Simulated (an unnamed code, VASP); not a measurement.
# Cross-check of Te2W between VASP and the unnamed code

Wanted: the spread between two codes on one cell, functional and k mesh. The structure shown is the end of the VASP relaxation below.

Calculated with the unnamed code; plane waves, with VASP 6.6.1 beside it; single point at LDA and band structure at LDA.

**1. The structure**

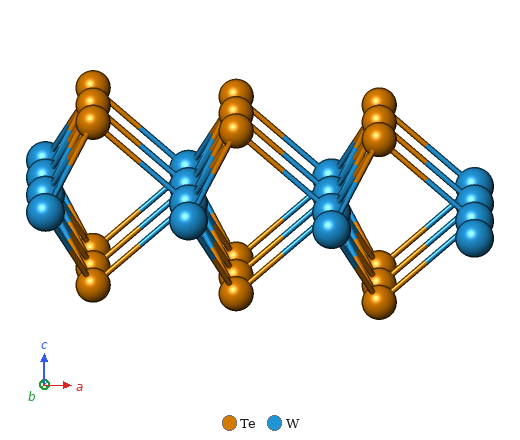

Start, viewed nearly edge on; tellurium orange, tungsten blue. 3×3×1 cells are drawn. Bonds to atoms that aren't drawn are left out. Some periodic images of atoms are drawn too.

The cell holds 3 atoms: 2 Te and 1 W. Cell: a = 3.562 Å, b = 3.562 Å, c = 18.591 Å, α = 90.0°, β = 90.0°, γ = 120.0°. It derives from Te2W. As first built, before any earlier steps moved the atoms: kind sheets cut from a layered crystal; sheets 1. Vacuum lies along c.

**2. VASP: relaxation, LDA**

This run makes the geometry at which the two programs are then compared.

Lines of VASP's logs that name or quote its potential files are left out.

INCAR

```
SYSTEM = Te2W
PREC = Normal
ENCUT = 300
EDIFF = 1E-05
NELM = 120
ISMEAR = 0
SIGMA = 0.05
LREAL = .FALSE.
ALGO = Fast
GGA = CA
NBANDS = 15
LASPH = .TRUE.
LORBIT = 11
LWAVE = .FALSE.
LCHARG = .FALSE.
KPAR = 2
IBRION = 2
NSW = 40
ISIF = 2
EDIFFG = -0.03
POTIM = 0.4
MAXMIX = 40
IDIPOL = 3
LDIPOL = .TRUE.
DIPOL = 0.5 0.5 0.5
```

POSCAR

```
Te2W
1.0
    3.5618964630      0.0000000000      0.0000000000
   -1.7809482310      3.0846928220      0.0000000000
    0.0000000000      0.0000000000     18.5910695801
Te W
2 1
Direct
    0.3333333330      0.6666666670      0.5965805000
    0.3333333330      0.6666666670      0.4034195000
    0.0000000000      0.0000000000      0.5000486850
```

KPOINTS

```
Automatic mesh
0
Gamma
9 9 1
0 0 0
```

The projector-augmented-wave data sets are Te and W (LDA family, release 64).

Run with:

```
$ mpirun -np 2 vasp_std
```

Numbers of over 12 decimals in the logs are rounded to 6 here.

What it wrote:

```text
[banner, memory and clock lines left out]
running    2 mpi-ranks, on    1 nodes
 distrk:  each k-point on    1 cores,    2 groups
 distr:  one band on    1 cores,    1 groups

 POSCAR found type information on POSCAR TeW
 POSCAR found :  2 types and       3 ions
 LDA part: xc-table for (Slater(with rela. corr.)+CA(PZ))
 , standard interpolation
 POSCAR, INCAR and KPOINTS ok, starting setup
 FFT: planning ... GRIDC
 FFT: planning ... GRID_SOFT
 FFT: planning ... GRID
 WAVECAR not read
 entering main loop
       N       E                     dE             d eps       ncg     rms          rms(c)
DAV:   1     0.850407481444E+02    0.85041E+02   -0.44331E+03   360   0.572E+02
DAV:   2    -0.133683412006E+02   -0.98409E+02   -0.93258E+02   565   0.130E+02
DAV:   3    -0.224294559717E+02   -0.90611E+01   -0.89296E+01   500   0.467E+01
DAV:   4    -0.226690137885E+02   -0.23956E+00   -0.23917E+00   491   0.958E+00
DAV:   5    -0.226768163963E+02   -0.78026E-02   -0.78022E-02   566   0.153E+00    0.201E+01
RMM:   6    -0.220833261687E+02    0.59349E+00   -0.13997E+00   360   0.579E+00    0.875E+00
RMM:   7    -0.219238471739E+02    0.15948E+00   -0.59256E-01   360   0.378E+00    0.400E+00
RMM:   8    -0.218727276963E+02    0.51119E-01   -0.24455E-01   360   0.265E+00    0.445E-01
RMM:   9    -0.218715917629E+02    0.11359E-02   -0.27529E-02   367   0.123E+00    0.533E-01
RMM:  10    -0.218723070397E+02   -0.71528E-03   -0.70864E-03   390   0.413E-01    0.569E-01
RMM:  11    -0.218733452707E+02   -0.10382E-02   -0.34290E-03   362   0.275E-01    0.539E-01
RMM:  12    -0.218728514003E+02    0.49387E-03   -0.86067E-04   360   0.173E-01    0.477E-01
RMM:  13    -0.218726838997E+02    0.16750E-03   -0.51636E-04   360   0.120E-01    0.331E-01
RMM:  14    -0.218727505664E+02   -0.66667E-04   -0.81531E-04   363   0.141E-01    0.148E-02
RMM:  15    -0.218728335885E+02   -0.83022E-04   -0.14630E-04   338   0.672E-02    0.212E-02
RMM:  16    -0.218728888476E+02   -0.55259E-04   -0.28833E-05   285   0.269E-02    0.478E-02
RMM:  17    -0.218729068959E+02   -0.18048E-04   -0.10355E-05   255   0.156E-02    0.458E-02
RMM:  18    -0.218729290153E+02   -0.22119E-04   -0.13282E-05   252   0.175E-02    0.857E-03
RMM:  19    -0.218729410605E+02   -0.12045E-04   -0.78131E-06   247   0.120E-02    0.429E-03
RMM:  20    -0.218729508241E+02   -0.97637E-05   -0.84859E-07   193   0.571E-03
   1 F= -.21872951E+02 E0= -.21872951E+02  d E =-.218730E+02
 curvature:   0.00 expect dE= 0.000E+00 dE for cont linesearch  0.000E+00
 trial: gam= 0.00000 g(F)=  0.159E-01 g(S)=  0.000E+00 ort = 0.000E+00 (trialstep = 0.100E+01)
 search vector abs. value=  0.159E-01
 bond charge predicted
       N       E                     dE             d eps       ncg     rms          rms(c)
DAV:   1    -0.218838021008E+02   -0.10861E-01   -0.28240E-01   430   0.281E+00    0.389E-01
RMM:   2    -0.218850569205E+02   -0.12548E-02   -0.13474E-02   360   0.661E-01    0.315E-01
RMM:   3    -0.218840729762E+02    0.98394E-03   -0.18017E-03   361   0.296E-01    0.177E-01
RMM:   4    -0.218846284474E+02   -0.55547E-03   -0.46165E-04   376   0.134E-01    0.240E-01
RMM:   5    -0.218844312824E+02    0.19716E-03   -0.28757E-04   364   0.100E-01    0.104E-01
RMM:   6    -0.218843762682E+02    0.55014E-04   -0.17558E-04   352   0.658E-02    0.507E-02
RMM:   7    -0.218843849351E+02   -0.86669E-05   -0.16493E-05   262   0.278E-02
   2 F= -.21884385E+02 E0= -.21884385E+02  d E =-.114341E-01
 trial-energy change:   -0.011434  1 .order   -0.011441   -0.015906   -0.006977
 step:   1.7813(harm=  1.7813)  dis= 0.03187  next Energy=   -21.887118 (dE=-0.142E-01)
 bond charge predicted
       N       E                     dE             d eps       ncg     rms          rms(c)
DAV:   1    -0.218866365645E+02   -0.22603E-02   -0.17276E-01   395   0.220E+00    0.262E-01
RMM:   2    -0.218867338798E+02   -0.97315E-04   -0.64541E-03   360   0.495E-01    0.104E-01
RMM:   3    -0.218868398745E+02   -0.10599E-03   -0.83053E-04   364   0.191E-01    0.118E-01
RMM:   4    -0.218868373488E+02    0.25257E-05   -0.22721E-04   385   0.986E-02    0.739E-02
RMM:   5    -0.218868287662E+02    0.85826E-05   -0.55117E-05   334   0.471E-02
   3 F= -.21886829E+02 E0= -.21886829E+02  d E =-.138779E-01
 curvature:  -0.89 expect dE=-0.580E-04 dE for cont linesearch -0.194E-04
 trial: gam= 0.00000 g(F)=  0.651E-04 g(S)=  0.000E+00 ort =-0.588E-03 (trialstep = 0.116E+01)
 search vector abs. value=  0.651E-04
 reached required accuracy - stopping structural energy minimisation
```

From OUTCAR (step 2):

```text
ion  position               nearest neighbor table
   1  0.333  0.667  0.597-   3 2.73   3 2.73   3 2.73   2 3.59
   2  0.333  0.667  0.403-   3 2.73   3 2.73   3 2.73   1 3.59
   3  0.000  0.000  0.500-   1 2.73   1 2.73   1 2.73   2 2.73   2 2.73   2 2.73

  LATTYP: Found a hexagonal cell.
 ALAT       =     3.5618964630
 C/A-ratio  =     5.2194300910

 Subroutine GETGRP returns: Found  6 space group operations
 (whereof  6 operations were pure point group operations)

The static configuration has the point symmetry C_3v.

 Found     12 irreducible k-points:

   k-points           NKPTS =     12   k-points in BZ     NKDIM =     12   number of bands    NBANDS=     15

   dimension x,y,z NGX =    16 NGY =   16 NGZ =   80
   dimension x,y,z NGXF=    32 NGYF=   32 NGZF=  160

   ENCUT  =  300.0 eV  22.05 Ry    4.70 a.u.   5.03  5.03 26.26*2*pi/ulx,y,z

   NELECT =      18.0000    total number of electrons

 k-points in reciprocal lattice and weights: Automatic mesh
   0.00000000  0.00000000  0.00000000       0.012
   0.11111111  0.00000000  0.00000000       0.074
   0.22222222  0.00000000  0.00000000       0.074
   0.33333333  0.00000000  0.00000000       0.074
   0.44444444  0.00000000  0.00000000       0.074
   0.11111111  0.11111111  0.00000000       0.074
   0.22222222  0.11111111  0.00000000       0.148
   0.33333333  0.11111111  0.00000000       0.148
   0.44444444  0.11111111  0.00000000       0.074
   0.22222222  0.22222222  0.00000000       0.074
   0.33333333  0.22222222  0.00000000       0.148
   0.33333333  0.33333333  0.00000000       0.025

 dipolmoment           0.000000      0.000000     -0.000141 electrons x Angstroem

 average (electrostatic) potential at core
       1 -95.4876       2 -95.4860       3 -46.5154

 E-fermi :  -0.4498

 k-point     1 :       0.0000    0.0000    0.0000
  band No.  band energies     occupation
    ...
      5      -2.6355      2.00000
      6      -2.3892      2.00000
      7      -1.6641      2.00000
      8      -1.6641      2.00000
      9      -1.0123      2.00000
     10       2.4612      0.00000
     11       2.4612      0.00000
     12       2.7907      0.00000
     13       2.7908      0.00000
     14       3.5101      0.00000
    ...

 k-point     2 :       0.1111    0.0000    0.0000
  band No.  band energies     occupation
    ...
      5      -2.7633      2.00000
      6      -2.4895      2.00000
      7      -1.9075      2.00000
      8      -1.5261      2.00000
      9      -1.0596      2.00000
     10       1.9376      0.00000
     11       1.9448      0.00000
     12       2.4467      0.00000
     13       2.6732      0.00000
     14       3.8779      0.00000
    ...

 k-point     3 :       0.2222    0.0000    0.0000
  band No.  band energies     occupation
    ...
      5      -3.5144      2.00000
      6      -2.4197      2.00000
      7      -2.0969      2.00000
      8      -1.7402      2.00000
      9      -1.3628      2.00000
     10       1.1381      0.00000
     11       1.7343      0.00000
     12       1.7833      0.00000
     13       3.0652      0.00000
     14       4.3432      0.00000
    ...

  Total       -1.9936942     -1.9936942     -0.0115045     -0.0000000      0.0000000      0.0000000
  in kB      -15.6376514    -15.6376514     -0.0902358     -0.0000000      0.0000000      0.0000000
  external PRESSURE =     -10.4551796 kB  Pullay stress =       0.0000000 kB

  energy-cutoff  :      300.00
  volume of cell :      204.27
      direct lattice vectors                 reciprocal lattice vectors
     3.561896463  0.000000000  0.000000000     0.280749317  0.162090694  0.000000000
    -1.780948231  3.084692822  0.000000000     0.000000000  0.324181388  0.000000000
     0.000000000  0.000000000 18.591069580     0.000000000  0.000000000  0.053789267

 POSITION                                       TOTAL-FORCE (eV/Angst)
 -----------------------------------------------------------------------------------
     -0.00000      2.05646     11.06057         0.000000     -0.000000      0.001838
     -0.00000      2.05646      7.53187        -0.000000      0.000000     -0.029915
     -0.00000      0.00000      9.29507        -0.000000     -0.000000      0.028078
 -----------------------------------------------------------------------------------
    total drift:                                0.000003     -0.000002      0.000891

  FREE ENERGIE OF THE ION-ELECTRON SYSTEM (eV)
  ---------------------------------------------------
  free  energy   TOTEN  =       -21.8868287662 eV

  energy  without entropy=      -21.8868287662  energy(sigma->0) =      -21.88682877

 reached required accuracy - stopping structural energy minimisation

 vacuum level on the upper side and lower side of the slab         4.339         4.341

 total charge
# of ion       s       p       d       tot
------------------------------------------
    1        1.385   2.010   0.070   3.466
    2        1.385   2.011   0.071   3.467
    3        0.518   0.522   4.250   5.290
--------------------------------------------------
tot          3.289   4.543   4.391  12.223

[... 3 further parts left out ...]
```

CONTCAR:

```
Te2W
   1.00000000000000
     3.5618964630000001    0.0000000000000000    0.0000000000000000
    -1.7809482310000000    3.0846928220000001    0.0000000000000000
     0.0000000000000000    0.0000000000000000   18.5910695801000010
  Te              W
     2     1
Direct
     0.3333333329999988    0.6666666670000012    0.5949399717224630
     0.3333333329999988    0.6666666670000012    0.4051338334727773
     0.0000000000000000    0.0000000000000000    0.4999748798047627
```

**3. The unnamed code: single point, LDA**

The unnamed code runs on its default PAW (the set named soft_2) files.

The same cell, functional (in two slightly different forms), mesh and smearing now go to the unnamed code, which takes its cutoff from its data sets.

input.yaml

```yaml
crystal:
  lattice:
    - [3.56189646, 0.0, 0.0]
    - [-1.78094823, 3.08469282, 0.0]
    - [0.0, 0.0, 18.59106958]
  atoms:
    - { symbol: Te, position: [0.33333333, 0.66666667, 0.59493997] }
    - { symbol: Te, position: [0.33333333, 0.66666667, 0.40513383] }
    - { symbol: W, position: [0.0, 0.0, 0.49997488] }
hamiltonian:
  xc: lda
  pseudopotentials: { kind: paw }
kpoints:
  mp_grid: { grid: [9, 9, 1] }
scf:
  occupations: { method: gaussian, width: 0.05 }
  n_extra_bands: 4
efield:
  axis: 3
  dipole_correction: true
  ramp_width: 0.04
output:
  forces: true
  eigenvalues: true
  write_density: true
  write_potential: true
  elf: true
  volumetric_format: npy
```

Run with:

```
$ dft run input.yaml --threads 2 --pin off --max-ram 4608MiB --backend cpu --events-out ev --progress --plain --runs-dir out
```

What it wrote:

```text
scf.n_extra_bands = 4 over 23 filled bands (N_el = 46.0): the run solves 27 bands
Engine: dft, aarch64-unknown-linux-gnu
Pseudopotentials: kind: paw
Pseudopotential: Te, paw, valence charge 16, recommended cutoff 420 eV (normal), Te.paw
Pseudopotential: W, paw, valence charge 14, recommended cutoff 420 eV (normal), W.paw
Functional definition: SPW92
  exchange = slater_x
  correlation = pw_c
Crystal: 3 atoms, lattice volume = 204.267 Å³
Basis set: ecut = 420 eV, 3957 PW (Γ)
Bands: 27, of which v1, the nominal top of the filled ones, is band 23 counted from 1 (22 counted from 0)
Symmetry: 6 space group operations
Space group: P3m1 (ITA 156), of the structure as read, at distance tolerance 5.9e-5 Å
k-points: 12 of 81 (time reversal used)
Non-local potential: Te, projectors of the file, l = 0: 2, l = 1: 2, l = 2: 2, l = 3: 2
Non-local potential: W, projectors of the file, l = 0: 3, l = 1: 2, l = 2: 2, l = 3: 1
PAW form: soft (Blöchl's): semilocal exchange-correlation on the pseudo side does not see the compensation charge
PAW frozen core: Te, regenerated for the run's functional, and the local potential with it (the file was generated under x = pbe(κ = 0.804, μ = 0.219515), c = pbe(β = 0.066725))
PAW frozen core: W, regenerated for the run's functional, and the local potential with it (the file was generated under x = pbe(κ = 0.804, μ = 0.219515), c = pbe(β = 0.066725))
PAW one-centre angular grid: Te, 590 points (default); XC on 64 Gauss nodes
PAW one-centre angular grid: W, 590 points (default); XC on 64 Gauss nodes
Initial density: superposition of atomic densities (neutral atoms: chi_scale 0, normalization atom), corrected by the library's trained network
Initial wavefunctions: pseudopotential atomic-orbital guess
Functional: x = slater, c = lda
SCF iter   1: F=—  HF=-23784.329023 eV  |F-HF|=—  |Δ(HF+E_count)|=         —  Δρ=4.13e-3  dr2=2.75e-2  ethr=1.77e-3  p=0.000 e·Å  D=3.96e-5 V/Å  ΔV_dip=-0.00 eV  dr2_dipole=1.37e-6  V_vac-E_F(+/−)=4.83/4.83 eV  ⟨swp⟩=9.3  Hψ=1633  notcnv=0
efield: sawtooth ramp at fractional position 0.9800 (placed from the atoms, in the widest stretch of the axis that holds none; the zero of the levels goes with the place), width 0.0400; the density the first Hamiltonian is built on has a dipole p = 0.000 e·Å; the dipole correction subtracts the counter field D = 3.96e-5 V/Å, which shifts the + side's vacuum level by -0.00 eV against the − side's; the planar-averaged density in the ramp window peaks in size at 5.1e-5 e/Å³
preconditioner: auto → Resta (q_TF=auto, 2.128 Å⁻¹)  ε∞=3.4  [insulator: Δε(μ)=0.966 eV  Ē_g=7.149 eV  σ=0.050 eV  W_gap=1.00  n_scr=30 (ndim 8)  ℏωp=11.0 eV  f_vac=0.609  D(μ)=0.00/eV (n_scr^D=0)  ε∞_Penn≈3.4  vacuum switching on, ρ_ref=3.7e-3 e/Å³]
SCF iter   2: F=—  HF=-23784.326153 eV  |F-HF|=—  |Δ(HF+E_count)|=   2.87e-3  Δρ=2.27e-3  dr2=1.12e-2  ethr=5.99e-5  p=0.000 e·Å  D=2.78e-4 V/Å  ΔV_dip=-0.01 eV  dr2_dipole=2.45e-6  V_vac-E_F(+/−)=4.65/4.66 eV  ⟨swp⟩=2.4  Hψ=660  notcnv=0
SCF iter   3: F=—  HF=-23784.325933 eV  |F-HF|=—  |Δ(HF+E_count)|=   2.19e-4  Δρ=1.25e-3  dr2=5.07e-3  ethr=2.44e-5  p=-0.000 e·Å  D=-2.45e-5 V/Å  ΔV_dip=0.00 eV  dr2_dipole=2.54e-6  V_vac-E_F(+/−)=4.70/4.70 eV  ⟨swp⟩=2.0  Hψ=453  notcnv=0
SCF iter   4: F=—  HF=-23784.325727 eV  |F-HF|=—  |Δ(HF+E_count)|=   2.07e-4  Δρ=1.67e-4  dr2=7.78e-5  ethr=1.10e-5  p=0.000 e·Å  D=2.34e-4 V/Å  ΔV_dip=-0.00 eV  dr2_dipole=6.88e-7  V_vac-E_F(+/−)=4.61/4.61 eV  ⟨swp⟩=2.0  Hψ=383  notcnv=0
SCF iter   5: F=—  HF=-23784.325729 eV  |F-HF|=—  |Δ(HF+E_count)|=   2.36e-6  Δρ=5.77e-5  dr2=3.00e-5  ethr=1.69e-7  p=-0.000 e·Å  D=-1.08e-4 V/Å  ΔV_dip=0.00 eV  dr2_dipole=6.49e-6  V_vac-E_F(+/−)=4.60/4.60 eV  ⟨swp⟩=2.4  Hψ=510  notcnv=0
SCF iter   6: F=—  HF=-23784.325736 eV  |F-HF|=—  |Δ(HF+E_count)|=   6.64e-6  Δρ=3.83e-5  dr2=2.71e-5  ethr=6.51e-8  p=0.001 e·Å  D=4.60e-4 V/Å  ΔV_dip=-0.01 eV  dr2_dipole=8.62e-6  V_vac-E_F(+/−)=4.59/4.60 eV  ⟨swp⟩=2.0  Hψ=381  notcnv=0
SCF iter   7: F=—  HF=-23784.325735 eV  |F-HF|=—  |Δ(HF+E_count)|=   1.05e-6  Δρ=1.50e-5  dr2=1.87e-6  ethr=5.89e-8  p=0.000 e·Å  D=2.18e-4 V/Å  ΔV_dip=-0.00 eV  dr2_dipole=3.42e-7  V_vac-E_F(+/−)=4.59/4.59 eV  ⟨swp⟩=2.0  Hψ=352  notcnv=0
SCF iter   8: F=—  HF=-23784.325735 eV  |F-HF|=—  |Δ(HF+E_count)|=   5.49e-7  Δρ=4.21e-6  dr2=1.20e-7  ethr=4.06e-9  p=0.000 e·Å  D=1.69e-4 V/Å  ΔV_dip=-0.00 eV  dr2_dipole=1.32e-8  V_vac-E_F(+/−)=4.59/4.59 eV  ⟨swp⟩=2.0  Hψ=404  notcnv=0
SCF iter   9: F=-23784.325735 eV  HF=-23784.325735 eV  |F-HF|=1.64e-9  |Δ(HF+E_count)|=   7.45e-8  Δρ=8.64e-7  dr2=4.99e-9  ethr=2.17e-10  p=0.000 e·Å  D=1.60e-4 V/Å  ΔV_dip=-0.00 eV  dr2_dipole=2.35e-10  V_vac-E_F(+/−)=4.59/4.59 eV  ⟨swp⟩=12.2  Hψ=2540  notcnv=0
SCF 1 converged in 9 iterations: F = -23784.325735 eV  dr2 = 4.99e-9
  greatest PAW one-centre occupation: 1.000 electrons in one spin orbital (limit 2), on the W atom at site 2 (counted from 0), in its partial waves of l = 0
WARN: The output density's exchange-correlation potential varies sharply where the density is thin. Do not read a vacuum level from v_tot or v_xc, or from such a field of the output density. On a cell that repeats whose density bears no net charge and no dipole along the vacuum's axis use v_es (v_loc + v_h of the components); under efield.dipole_correction with no amplitude use v_es + v_field, which holds any externa [...]
SCF converged after 9 iterations
Free energy (F): -23784.325735 eV
Harris-Foulkes:  -23784.325735 eV  (|F-HF|=1.64e-9)
Internal energy: -23784.325735 eV  (E = F + TS)
E sigma→0 (E₀):  -23784.325735 eV
Fermi energy:    1.845761 eV
Dipole field:    D = 0.000140 V/Å  (p = 0.000158 e·Å, saw-weighted, corrected)
Work function:   Φ+ = 4.5862 eV   Φ− = 4.5889 eV
Levels:          The Fermi level and band energies are counted from a zero that moves with the ramp; work functions are not
--- Per-component energies (eV) ---
  E_band       = -1122.633352
  E_kinetic    = 816.463703
  E_local      = -30147.493401  (includes V_loc(G=0)·N_el)
  E_nonlocal   = -601.266112
  E_hartree    = 15078.168291
  E_xc         = -513.023008
  E_vxc        = -449.114199  (∫ρ·V_xc dr)
  E_paw        = -17331.192954  (= ΣΔE_a)
  E_vpaw       = -897.549922  (= ΣTr[D̂ρ^β])
  E_aug_tail   = -0.000433  (compensation charges beyond the density's cutoff)
  E_efield     = 0.000000  (sawtooth field / dipole correction)
  E_vefield    = 0.000002  (∫n·V_field dr)
  E_ewald      = 8912.377704
  E_core_change = 1.640475  (= ΣΔE_core)
  E_smearing   = -0.000000  (= −TS)
  E_closure    = 0.000000  (closes the sum)
  Σ components = -23784.325735   (vs F -23784.325735, Δ=0.00e0)
--- Forces (eV/Å), atoms counted from 1 ---
  atom   1  Te     0.00000000    -0.00000000     0.00698545
  atom   2  Te    -0.00000000    -0.00000000    -0.03451327
  atom   3  W      0.00000000     0.00000000     0.02751365
  max |Σ_I F_I| component: 1.42e-5 eV/Å
--- Band table (eV; the first three rows and the last of 12) ---
  k-point 0: bands = [... 19 lower, -0.3805, 0.3734, 0.3734, 1.0184, 4.4663, 4.4663, 4.7932, 4.7932]
  k-point 1: bands = [... 19 lower, -0.4518, 0.1283, 0.4927, 0.9710, 3.9471, 3.9564, 4.4545, 4.6821]
  k-point 2: bands = [... 19 lower, -0.3862, -0.0626, 0.2613, 0.6677, 3.1623, 3.7614, 3.8017, 5.0817]
  k-point 11: bands = [... 19 lower, -1.7999, -1.6959, -0.3585, 1.3679, 2.3236, 3.6433, 4.2692, 5.8256]
```

Run time: 7.2 s. Hardware: 2 threads of Arm Neoverse N1, shared host; peak memory 0.38 GiB.

**4. Side by side**

Known differences besides the PAW data sets themselves: the two LDA forms differ slightly; the data sets hold 46 valence electrons in the unnamed code (default PAW (the set named soft_2) files) and 18 in VASP; the cutoff is 420 eV in the unnamed code and 300 eV in VASP (PREC = Normal); the unnamed code makes its cores anew for this functional, VASP keeps those of its LDA data sets. Total energies have different zeros and are not compared.

Compared:

```csv
quantity,unnamed code,VASP,difference
gap on the k mesh (eV),0.956,0.955,+0.001
```

At this near-relaxed geometry the largest component of a force difference is 5 meV/Å.

(Part 1 of 2 ends here.)

[Lines on the potential files, build, host, timing and source positions are cut from VASP's logs without a mark.]

[Logs are printed without paths, hosts, clocks, repeated set-up lines and the standing remarks that a program may print on its own settings, such as how far it seeks lower states.]

[Hosts, paths, dates, database ids (printed as entryN), source tags and the programs' standing remarks are cut or masked in the printed files.]
